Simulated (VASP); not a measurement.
# GaAs (F-43m) under biaxial strain in the (110) plane, part 2 of 2

How do the elastic response and the band edges of GaAs follow biaxial strain in the (110) plane?

VASP 6.6.1, plane waves and PAW; the level of theory is named at each step.

So far. Step 5 (Band edges, r2SCAN with spin-orbit coupling): The run ends at a pressure of 3.56 GPa, with forces up to 0.0034 eV/Å.

### Step 6. All members

LASPH is off in runs at LDA and on in runs at TB-mBJ and r2SCAN.

Runs beyond LDA use the data sets made with LDA; this shifts their levels slightly, and their total energies have another zero (at TB-mBJ, which has no energy functional, they mean nothing).

The other members went through these steps as far as the tables show, with the same cutoff and, step by step, the same mesh; 33 runs are not shown. The session took 3.7 core hours (wall time by ranks) on a shared machine.

| in-plane strain (%) | strain along the normal (%) | in-plane stress, tension positive (GPa) | energy above the unstrained row (meV/atom) | gap on the mesh, LDA (eV) |
| --- | --- | --- | --- | --- |
| -2.000 | 1.237 | -3.355 | 9.395 | 0.591 |
| -1.500 | 0.902 | -2.494 | 5.313 | 0.581 |
| -1.000 | 0.584 | -1.649 | 2.401 | 0.565 |
| -0.500 | 0.282 | -0.814 | 0.637 | 0.542 |
| 0 | 0.000 | 0.007 | 0.000 | 0.512 |
| 0.500 | -0.278 | 0.804 | 0.479 | 0.418 |
| 1.000 | -0.536 | 1.579 | 2.035 | 0.322 |
| 1.500 | -0.781 | 2.333 | 4.651 | 0.226 |
| 2.000 | -1.015 | 3.063 | 8.313 | 0.130 |

Slopes at zero strain, from cubics through all rows: strain ratio -0.559, stress over strain 162 GPa.

Band edges at TB-mBJ with spin-orbit coupling, counted from the valence-band top at Γ, spin-orbit pairs averaged, with one row partly withheld:

| in-plane strain (%) | gap (eV) | conduction band at Γ (eV) | Δ or X valley along z (eV) | Δ or X valley along x (eV) | L valley along [111] (eV) | L valley along [-111] (eV) | second valence level below the top (eV) | third valence level below the top (eV) |
| --- | --- | --- | --- | --- | --- | --- | --- | --- |
| -2.000 | 1.566 | 1.764 | 1.573 | 1.818 | 1.915 | 1.566 | 0.133 | 0.465 |
| -1.500 | 1.624 | 1.756 | 1.688 | 1.846 | 1.878 | 1.624 | 0.106 | 0.416 |
| -1.000 | 1.677 | 1.738 | 1.781 | 1.872 | 1.840 | 1.677 | 0.074 | 0.375 |
| -0.500 | 1.712 | 1.712 | 1.858 | 1.897 | 1.802 | 1.723 | 0.039 | 0.343 |
| 0 | 1.679 | 1.679 | 1.919 | 1.919 | 1.764 | 1.764 | 0.000 | 0.318 |
| 0.500 | 1.598 | 1.598 | 1.924 | 1.899 | 1.684 | 1.758 | 0.043 | 0.342 |
| 1.000 | ? | ? | 1.913 | 1.875 | 1.603 | 1.746 | 0.089 | 0.373 |
| 1.500 | 1.416 | 1.416 | 1.887 | 1.849 | 1.520 | 1.727 | 0.136 | 0.409 |
| 2.000 | 1.318 | 1.318 | 1.843 | 1.821 | 1.437 | 1.704 | 0.185 | 0.449 |

Conduction masses, in electron masses:

| in-plane strain (%) | conduction mass at Γ, along the axis | conduction mass at Γ, across it | L [111] mass, longitudinal | L [111] mass, transverse along [1-10] |
| --- | --- | --- | --- | --- |
| -2.000 | 0.091 | 0.124 | 1.787 | 0.133 |
| -1.500 | 0.093 | 0.116 | 1.800 | 0.133 |
| -1.000 | 0.094 | 0.108 | 1.767 | 0.133 |
| -0.500 | 0.095 | 0.102 | 1.753 | 0.132 |
| 0 | 0.096 | 0.096 | 1.739 | 0.132 |
| 0.500 | 0.096 | 0.091 | 1.721 | 0.132 |
| 1.000 | 0.096 | 0.086 | 1.724 | 0.132 |
| 1.500 | 0.095 | 0.082 | 1.708 | 0.131 |
| 2.000 | 0.094 | 0.078 | 1.731 | 0.131 |

Band edges at r2SCAN with spin-orbit coupling, counted from the valence-band top at Γ, spin-orbit pairs averaged:

| in-plane strain (%) | gap (eV) | conduction band at Γ (eV) | Δ or X valley along z (eV) | Δ or X valley along x (eV) | L valley along [111] (eV) | L valley along [-111] (eV) | second valence level below the top (eV) | third valence level below the top (eV) |
| --- | --- | --- | --- | --- | --- | --- | --- | --- |
| -2.000 | 1.123 | 1.171 | 1.187 | 1.466 | 1.500 | 1.123 | 0.136 | 0.480 |
| -1.500 | 1.156 | 1.156 | 1.310 | 1.490 | 1.454 | 1.181 | 0.107 | 0.433 |
| -1.000 | 1.134 | 1.134 | 1.411 | 1.514 | 1.410 | 1.234 | 0.075 | 0.392 |
| -0.500 | 1.105 | 1.105 | 1.493 | 1.535 | 1.365 | 1.281 | 0.039 | 0.361 |
| 0 | 1.069 | 1.069 | 1.556 | 1.556 | 1.322 | 1.322 | 0.000 | 0.337 |
| 0.500 | 0.986 | 0.986 | 1.560 | 1.534 | 1.237 | 1.317 | 0.043 | 0.360 |
| 1.000 | 0.896 | 0.896 | 1.543 | 1.508 | 1.151 | 1.304 | 0.088 | 0.391 |
| 1.500 | 0.801 | 0.802 | 1.509 | 1.481 | 1.065 | 1.286 | 0.136 | 0.426 |
| 2.000 | 0.703 | 0.703 | 1.459 | 1.452 | 0.978 | 1.264 | 0.184 | 0.465 |

Conduction masses, in electron masses:

| in-plane strain (%) | conduction mass at Γ, along the axis | conduction mass at Γ, across it | L [111] mass, longitudinal | L [111] mass, transverse along [1-10] |
| --- | --- | --- | --- | --- |
| -2.000 | 0.063 | 0.079 | 1.744 | 0.113 |
| -1.500 | 0.063 | 0.073 | 1.747 | 0.112 |
| -1.000 | 0.062 | 0.068 | 1.741 | 0.112 |
| -0.500 | 0.061 | 0.064 | 1.731 | 0.111 |
| 0 | 0.060 | 0.060 | 1.721 | 0.111 |
| 0.500 | 0.058 | 0.056 | 1.714 | 0.110 |
| 1.000 | 0.056 | 0.053 | 1.670 | 0.109 |
| 1.500 | 0.053 | 0.050 | 1.653 | 0.108 |
| 2.000 | 0.050 | 0.046 | 1.659 | 0.107 |

### Step 7. A fit to the known rows

The quantity to fit is the conduction level at Γ above the mean of the three top valence levels at TB-mBJ with spin-orbit coupling: 1.964, 1.930, 1.888, 1.840, 1.785, 1.727, 1.598, 1.529 eV in the rows shown.

Fitting a parabola to the 8 known rows (e: strain in %) gives E = − 0.009825 e² − 0.1096 e + 1.786 in eV; the residuals are 0.0017 eV r.m.s.

At e = 1 this predicts 1.6665 eV.

### Step 8. Checking the prediction

The calculation gives 1.6645 eV, so the prediction is 0.0020 eV too high, within twice the residual of the fit.

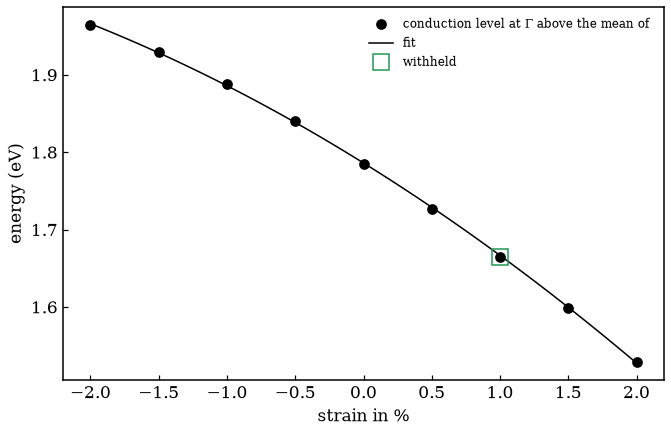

The rows, the fit and the withheld row.

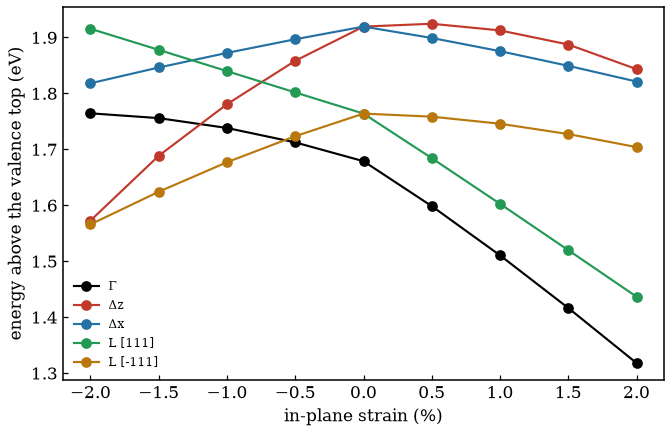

Conduction valleys at TB-mBJ with spin-orbit coupling.

### Step 9. What came out

```yaml
ratio_of_normal_to_in_plane_strain: -0.559
biaxial_modulus: 162 GPa
gap_of_the_unstrained_cell_tb_mbj_with_spin_orbit_coupling: 1.68 eV
gap_of_the_unstrained_cell_r2scan_with_spin_orbit_coupling: 1.07 eV
slope_at_zero_strain_of_the_conduction_level_at_gamma_above_the_mean_of_the_three_top_valence_levels_tb_mbj_with_spin_orbit_coupling: -110 meV per %
error_of_the_predicted_row: 2.0 meV
```

As a check, the curvature of the energy gives 161 GPa for the same modulus (energy per volume = M × strain²), 1 % from the slope of the stress. At TB-mBJ with spin-orbit coupling the lowest conduction valley is in turn L, Γ from the first row to the last, and the gap runs between 1.32 and 1.71 eV. At zero strain Γ and L lie only 85 meV apart here, so their order is sensitive to the level and the lattice constant. At r2SCAN with spin-orbit coupling the lowest conduction valley is in turn L, Γ from the first row to the last, and the gap runs between 0.70 and 1.16 eV. Hole masses are left out throughout, since the top bands are degenerate or cross in many series; of conduction masses, those of the Γ, L and (for Si and Ge under (001) strain) Δ valleys are kept where they change by under an eighth between rows. A measured gap of unstrained GaAs is 1.42 eV (arxiv:0805.2212, direct gap E0 at Gamma from PR, 300 K); the static gaps here belong to the lattice relaxed at LDA. TB-mBJ is a potential fitted for gaps; it has no energy functional, so its total energies and forces mean nothing, and its bands tend to come out too narrow. r2SCAN opens gaps somewhat over GGA but leaves them below measured values as a rule. Δ or X levels are the lowest on their line, refined by a parabola unless they lie at X; the gap is read from all points sampled and can differ from the lowest valley by some meV, or by tens of meV where strain moves the valence top off Γ. Temperature, zero-point motion and excitons are left out.

Measured cost of this study's runs, whether or not they are used above (VASP, GaAs, 2 atoms, cutoff 450 eV), on shared hosts:

| run | level | k-mesh | hardware | runs | wall time |
| --- | --- | --- | --- | --- | --- |
| cell relaxation | LDA | 9×9×9 | 8 MPI ranks of Intel Xeon 6975P-C (Granite Rapids) | 2 | 2.4 to 4.2 s each |
| relaxation of atoms | LDA | 9×9×9 | 2 MPI ranks of Intel Xeon 6975P-C (Granite Rapids) | 16 | 4.6 to 35 s each |
| SCF and bands | TB-mBJ, spin-orbit | 7×7×7 | 2 MPI ranks of Intel Xeon 6975P-C (Granite Rapids) | 9 | 1.8 to 6.1 min each |
| SCF and bands | r2SCAN, spin-orbit | 7×7×7 | 2 MPI ranks of Intel Xeon 6975P-C (Granite Rapids) | 9 | 3.2 to 9.8 min each |

[Lines on the potential files, build, host, timing and source positions are cut from VASP's logs without a mark.]

[Logs are printed without paths, hosts, clocks, repeated set-up lines and the standing remarks that a program may print on its own settings, such as how far it seeks lower states.]

[Hosts, paths, dates, database ids (printed as entryN), source tags and the programs' standing remarks are cut or masked in the printed files.]

[In band tables of VASP the shares of atoms and orbitals are scaled to a sum of 1 inside the atoms' spheres.]
